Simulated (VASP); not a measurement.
# The crystal structure of TmSb

TmSb (space group R3̄m, No. 166), a = 4.466 Å and c = 10.588 Å. Cell and atoms were relaxed with r²SCAN+U in VASP.

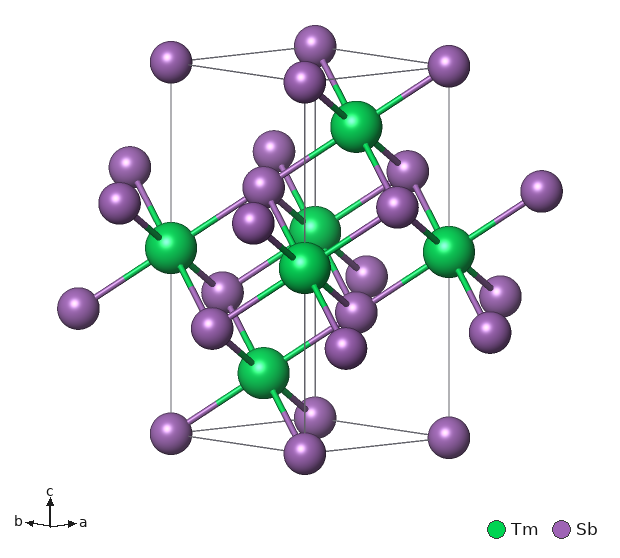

The frame is the conventional cell. Atoms beyond the cell are drawn where they complete the neighbours of those inside.

Each Tm has six Sb neighbours, 3.12 Å away, at the corners of an octahedron. The TmSb₆ octahedra share edges and corners with one another. Each Sb is bound to six Tm. The bonds link all atoms into one three-dimensional net.

The conventional cell holds 3 formula units in 182.9 Å³, which makes a density of 7.92 g/cm³. The relaxed cell's volume is 7.2 % larger than the measured one.

Measured cost: 36 min on 4 MPI ranks of Intel Xeon 6975P-C (Granite Rapids), shared host (VASP, cell relaxation, r2SCAN+U, spin-polarised, TmSb, 4 atoms, k-mesh 6×6×6, cutoff 450 eV).
